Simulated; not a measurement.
Molecular dynamics, with input and output: C₂H₆F₂ (part 1 of 2)

- system: C₂H₆F₂, SMILES C.FCF
- method: RKS PBE0-D4/STO-3G

Figures and captions count atoms from 1; the log counts them from 0 in places.

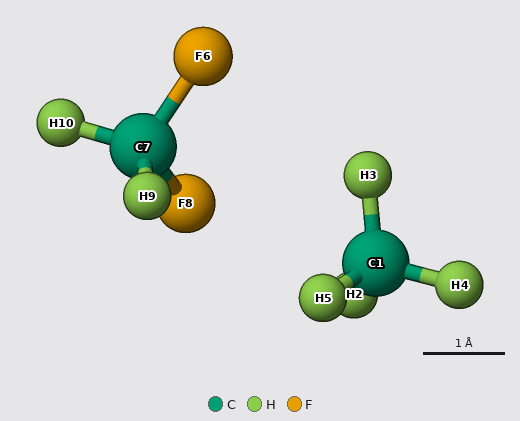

Fig. 1: The starting structure (ball-and-stick view, seen at a tilt; atoms are numbered from 1 in the order of the input). Bond lengths as drawn: C–F 1.35 Å and C–H 1.09 Å.

**The input**
```yaml
crystal:
  periodic: [false, false, false]
  atoms:
    - {symbol: C, position_ang: [0.122525, 0.052545, -1.793134]}
    - {symbol: H, position_ang: [-0.302801, 0.913168, -1.277404]}
    - {symbol: H, position_ang: [0.974038, -0.323619, -1.226584]}
    - {symbol: H, position_ang: [0.453280, 0.353171, -2.786871]}
    - {symbol: H, position_ang: [-0.631296, -0.729589, -1.888381]}
    - {symbol: F, position_ang: [1.154574, -0.316242, 1.678764]}
    - {symbol: C, position_ang: [-0.174371, -0.105547, 1.809600]}
    - {symbol: F, position_ang: [-0.423032, 1.209108, 1.616106]}
    - {symbol: H, position_ang: [-0.698854, -0.679552, 1.041446]}
    - {symbol: H, position_ang: [-0.474065, -0.373744, 2.826457]}
basis:
  gaussian: {orbitals: STO-3G}
hamiltonian: {xc: pbe0, dispersion: d4}
md: {n_steps: 60, timestep: 0.25, temperature: 300, ensemble: nvt_langevin, seed: 77, friction: 0.05, initial_velocities: maxwell_boltzmann}
```

Hardware: 4 threads of Arm Neoverse V1, 23 GiB of memory available, shared host.

Launched with:
```bash
dft run in.yaml --threads 4 --pin off --events-out ev --progress --plain --max-ram 9574MiB
```

**What the program printed**
```
Functional definition: PBE0
  name "PBE0"
  cite "Adamo & Barone, J. Chem. Phys. 110, 6158 (1999) doi:10.1063/1.478522"
  cite "Perdew, Burke & Ernzerhof, Phys. Rev. Lett. 77, 3865 (1996) doi:10.1103/PhysRevLett.77.3865"
  parent pbe
  parameter a = 0.25
  parameter kappa = 0.804
  parameter beta = 0.06672455060314922
  exchange = (1 - a)*pbe_x(kappa = kappa, mu = beta*pi^2/3) + a*exact_x
  correlation = pbe_c(beta = beta)
387 factors; integrals over basis functions are off by at most 6.0e-6 eV
mean field evaluation 1: about -7491.9677 eV, gradient 2.1e1 eV
mean field evaluation 2: about -7492.2505 eV, gradient 2.0e1 eV
mean field evaluation 4: about -7493.3099 eV, gradient 2.4e-1 eV
mean field evaluation 8: about -7493.2758 eV, gradient 4.6e-3 eV
mean field -7493.27580363 eV, -275.3728066587 hartree, gradient 2.5e-5 eV, S^2 0.000000; 0 other end points of the search recorded, 0 dependent functions left out
the calculation of the forces begins
reference -7493.27581894 eV, -275.3728072214 hartree; 18, 18 occupied and 8, 8 virtual orbitals, 387 factors
md step     0: t =     0.00 fs  T =   270.0 K  F+E_penalty+E_count = -7493.35294378 eV  E_kin = 0.349002 eV  (19 SCF iters)
these checks for a lower state are left out or cut short: starts, cluster_reference, orbital_swaps, neighbouring_geometries, increment
387 factors; integrals over basis functions are off by at most 6.1e-6 eV
mean field evaluation 16: about -7493.2874 eV, gradient 2.2e-4 eV
mean field -7493.28739592 eV, -275.3732326675 hartree, gradient 1.1e-5 eV, S^2 0.000000; 0 other end points of the search recorded, 0 dependent functions left out
the calculation of the forces begins
reference -7493.28741123 eV, -275.3732332302 hartree; 18, 18 occupied and 8, 8 virtual orbitals, 387 factors
md step     1: t =     0.25 fs  T =   270.9 K  F+E_penalty+E_count = -7493.36454593 eV  E_kin = 0.350148 eV  (18 SCF iters)
[... from here on the SCF iterations and repeated set-up lines of each step are left out, up to the last step ...]
md step     2: t =     0.50 fs  T =   289.3 K  F+E_penalty+E_count = -7493.37627778 eV  E_kin = 0.373945 eV  (18 SCF iters)
md step     3: t =     0.75 fs  T =   290.7 K  F+E_penalty+E_count = -7493.38767735 eV  E_kin = 0.375803 eV  (18 SCF iters)
md step     4: t =     1.00 fs  T =   340.5 K  F+E_penalty+E_count = -7493.39835683 eV  E_kin = 0.440081 eV  (18 SCF iters)
md step     5: t =     1.25 fs  T =   341.5 K  F+E_penalty+E_count = -7493.40615150 eV  E_kin = 0.441419 eV  (18 SCF iters)
md step     6: t =     1.50 fs  T =   345.6 K  F+E_penalty+E_count = -7493.40985895 eV  E_kin = 0.446760 eV  (18 SCF iters)
md step     7: t =     1.75 fs  T =   368.5 K  F+E_penalty+E_count = -7493.41031568 eV  E_kin = 0.476270 eV  (18 SCF iters)
md step     8: t =     2.00 fs  T =   387.6 K  F+E_penalty+E_count = -7493.40619816 eV  E_kin = 0.501056 eV  (18 SCF iters)
md step     9: t =     2.25 fs  T =   371.5 K  F+E_penalty+E_count = -7493.39788214 eV  E_kin = 0.480263 eV  (18 SCF iters)
md step    10: t =     2.50 fs  T =   366.3 K  F+E_penalty+E_count = -7493.38633911 eV  E_kin = 0.473505 eV  (18 SCF iters)
md step    11: t =     2.75 fs  T =   348.7 K  F+E_penalty+E_count = -7493.37340062 eV  E_kin = 0.450735 eV  (18 SCF iters)
md step    12: t =     3.00 fs  T =   332.4 K  F+E_penalty+E_count = -7493.36127935 eV  E_kin = 0.429641 eV  (18 SCF iters)
md step    13: t =     3.25 fs  T =   306.4 K  F+E_penalty+E_count = -7493.35297914 eV  E_kin = 0.396051 eV  (18 SCF iters)
md step    14: t =     3.50 fs  T =   322.8 K  F+E_penalty+E_count = -7493.34980491 eV  E_kin = 0.417246 eV  (18 SCF iters)
md step    15: t =     3.75 fs  T =   305.2 K  F+E_penalty+E_count = -7493.34958867 eV  E_kin = 0.394535 eV  (18 SCF iters)
md step    16: t =     4.00 fs  T =   338.7 K  F+E_penalty+E_count = -7493.35189086 eV  E_kin = 0.437776 eV  (18 SCF iters)
md step    17: t =     4.25 fs  T =   326.4 K  F+E_penalty+E_count = -7493.35723164 eV  E_kin = 0.421903 eV  (18 SCF iters)
md step    18: t =     4.50 fs  T =   326.9 K  F+E_penalty+E_count = -7493.36429022 eV  E_kin = 0.422596 eV  (19 SCF iters)
md step    19: t =     4.75 fs  T =   344.5 K  F+E_penalty+E_count = -7493.37236212 eV  E_kin = 0.445295 eV  (19 SCF iters)
md step    20: t =     5.00 fs  T =   331.7 K  F+E_penalty+E_count = -7493.38129527 eV  E_kin = 0.428697 eV  (21 SCF iters)
md step    21: t =     5.25 fs  T =   325.1 K  F+E_penalty+E_count = -7493.39107153 eV  E_kin = 0.420272 eV  (19 SCF iters)
md step    22: t =     5.50 fs  T =   349.2 K  F+E_penalty+E_count = -7493.40142955 eV  E_kin = 0.451317 eV  (19 SCF iters)
md step    23: t =     5.75 fs  T =   345.9 K  F+E_penalty+E_count = -7493.40989180 eV  E_kin = 0.447092 eV  (19 SCF iters)
md step    24: t =     6.00 fs  T =   356.1 K  F+E_penalty+E_count = -7493.41496357 eV  E_kin = 0.460348 eV  (20 SCF iters)
md step    25: t =     6.25 fs  T =   363.2 K  F+E_penalty+E_count = -7493.41795834 eV  E_kin = 0.469428 eV  (19 SCF iters)
md step    26: t =     6.50 fs  T =   371.4 K  F+E_penalty+E_count = -7493.41953073 eV  E_kin = 0.480094 eV  (19 SCF iters)
md step    27: t =     6.75 fs  T =   391.9 K  F+E_penalty+E_count = -7493.41830960 eV  E_kin = 0.506527 eV  (19 SCF iters)
md step    28: t =     7.00 fs  T =   404.0 K  F+E_penalty+E_count = -7493.41400498 eV  E_kin = 0.522236 eV  (19 SCF iters)
md step    29: t =     7.25 fs  T =   365.4 K  F+E_penalty+E_count = -7493.40696977 eV  E_kin = 0.472285 eV  (19 SCF iters)
md step    30: t =     7.50 fs  T =   331.1 K  F+E_penalty+E_count = -7493.39818640 eV  E_kin = 0.427966 eV  (20 SCF iters)
md step    31: t =     7.75 fs  T =   334.3 K  F+E_penalty+E_count = -7493.39057577 eV  E_kin = 0.432133 eV  (19 SCF iters)
md step    32: t =     8.00 fs  T =   353.2 K  F+E_penalty+E_count = -7493.38423799 eV  E_kin = 0.456552 eV  (20 SCF iters)
md step    33: t =     8.25 fs  T =   375.5 K  F+E_penalty+E_count = -7493.37946630 eV  E_kin = 0.485422 eV  (19 SCF iters)
md step    34: t =     8.50 fs  T =   331.6 K  F+E_penalty+E_count = -7493.37660887 eV  E_kin = 0.428664 eV  (19 SCF iters)
md step    35: t =     8.75 fs  T =   314.2 K  F+E_penalty+E_count = -7493.37457599 eV  E_kin = 0.406116 eV  (19 SCF iters)
md step    36: t =     9.00 fs  T =   343.1 K  F+E_penalty+E_count = -7493.37430861 eV  E_kin = 0.443499 eV  (20 SCF iters)
md step    37: t =     9.25 fs  T =   312.7 K  F+E_penalty+E_count = -7493.37605208 eV  E_kin = 0.404249 eV  (19 SCF iters)
md step    38: t =     9.50 fs  T =   325.5 K  F+E_penalty+E_count = -7493.37917148 eV  E_kin = 0.420785 eV  (20 SCF iters)
md step    39: t =     9.75 fs  T =   335.9 K  F+E_penalty+E_count = -7493.38435956 eV  E_kin = 0.434248 eV  (19 SCF iters)
md step    40: t =    10.00 fs  T =   349.0 K  F+E_penalty+E_count = -7493.39114158 eV  E_kin = 0.451083 eV  (18 SCF iters)
md step    41: t =    10.25 fs  T =   330.4 K  F+E_penalty+E_count = -7493.39786236 eV  E_kin = 0.427080 eV  (18 SCF iters)
md step    42: t =    10.50 fs  T =   345.2 K  F+E_penalty+E_count = -7493.40410990 eV  E_kin = 0.446198 eV  (21 SCF iters)
md step    43: t =    10.75 fs  T =   308.3 K  F+E_penalty+E_count = -7493.40782125 eV  E_kin = 0.398560 eV  (18 SCF iters)
md step    44: t =    11.00 fs  T =   284.2 K  F+E_penalty+E_count = -7493.40934601 eV  E_kin = 0.367349 eV  (20 SCF iters)
md step    45: t =    11.25 fs  T =   284.1 K  F+E_penalty+E_count = -7493.41033719 eV  E_kin = 0.367195 eV  (19 SCF iters)
md step    46: t =    11.50 fs  T =   305.2 K  F+E_penalty+E_count = -7493.41025729 eV  E_kin = 0.394477 eV  (20 SCF iters)
md step    47: t =    11.75 fs  T =   346.7 K  F+E_penalty+E_count = -7493.40691802 eV  E_kin = 0.448147 eV  (19 SCF iters)
md step    48: t =    12.00 fs  T =   336.8 K  F+E_penalty+E_count = -7493.39863091 eV  E_kin = 0.435385 eV  (20 SCF iters)
md step    49: t =    12.25 fs  T =   333.3 K  F+E_penalty+E_count = -7493.38540378 eV  E_kin = 0.430815 eV  (20 SCF iters)
md step    50: t =    12.50 fs  T =   314.1 K  F+E_penalty+E_count = -7493.36897755 eV  E_kin = 0.406054 eV  (19 SCF iters)
md step    51: t =    12.75 fs  T =   306.0 K  F+E_penalty+E_count = -7493.35240354 eV  E_kin = 0.395521 eV  (19 SCF iters)
md step    52: t =    13.00 fs  T =   308.0 K  F+E_penalty+E_count = -7493.33518054 eV  E_kin = 0.398157 eV  (20 SCF iters)
md step    53: t =    13.25 fs  T =   295.5 K  F+E_penalty+E_count = -7493.31607856 eV  E_kin = 0.382011 eV  (20 SCF iters)
md step    54: t =    13.50 fs  T =   296.6 K  F+E_penalty+E_count = -7493.29670890 eV  E_kin = 0.383409 eV  (20 SCF iters)
md step    55: t =    13.75 fs  T =   282.7 K  F+E_penalty+E_count = -7493.27856610 eV  E_kin = 0.365356 eV  (20 SCF iters)
md step    56: t =    14.00 fs  T =   279.3 K  F+E_penalty+E_count = -7493.26304825 eV  E_kin = 0.361020 eV  (20 SCF iters)
md step    57: t =    14.25 fs  T =   261.0 K  F+E_penalty+E_count = -7493.25219450 eV  E_kin = 0.337423 eV  (20 SCF iters)
md step    58: t =    14.50 fs  T =   251.5 K  F+E_penalty+E_count = -7493.24700907 eV  E_kin = 0.325053 eV  (20 SCF iters)
md step    59: t =    14.75 fs  T =   251.7 K  F+E_penalty+E_count = -7493.24607333 eV  E_kin = 0.325289 eV  (19 SCF iters)
these checks for a lower state are left out or cut short: starts, cluster_reference, orbital_swaps, neighbouring_geometries, increment
387 factors; integrals over basis functions are off by at most 6.2e-6 eV
mean field -7493.17078786 eV, -275.3689474004 hartree, gradient 2.6e-5 eV, S^2 0.000000; 0 other end points of the search recorded, 0 dependent functions left out
the calculation of the forces begins
reference -7493.17080333 eV, -275.3689479689 hartree; 18, 18 occupied and 8, 8 virtual orbitals, 387 factors
387 factors; integrals over basis functions are off by at most 6.2e-6 eV
mean field -7493.17078786 eV, -275.3689474004 hartree, gradient 2.6e-5 eV, S^2 0.000000; 1 other end points of the search recorded, 0 dependent functions left out
the calculation of the forces begins
reference -7493.17080333 eV, -275.3689479689 hartree; 18, 18 occupied and 8, 8 virtual orbitals, 387 factors
md step    60: t =    15.00 fs  T =   232.2 K  F+E_penalty+E_count = -7493.24805742 eV  E_kin = 0.300200 eV  (22 SCF iters)
```

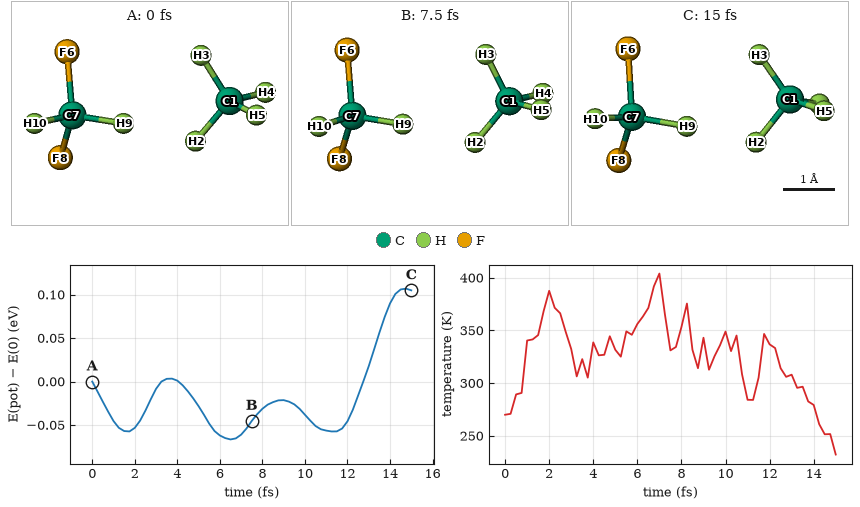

Fig. 2: Frames of the molecular dynamics (ball-and-stick, seen at a tilt) above the curves, on which the letters mark them. The trajectory kept here has 61 frames over 15 fs. The temperature starts at 270 K, ranges from 232 to 404 K and averages 312 K over the second half. The potential energy ends 0.105 eV above its first value. After an unweighted best fit of the last frame on the first, the root-mean-square displacement is 0.14 Å, and H2 has moved furthest (0.25 Å).

Run time: the run behind this (10 atoms in its input) took 20 s on 4 threads of Arm Neoverse V1. The machine was shared, so the time is rough. The program was a development build.
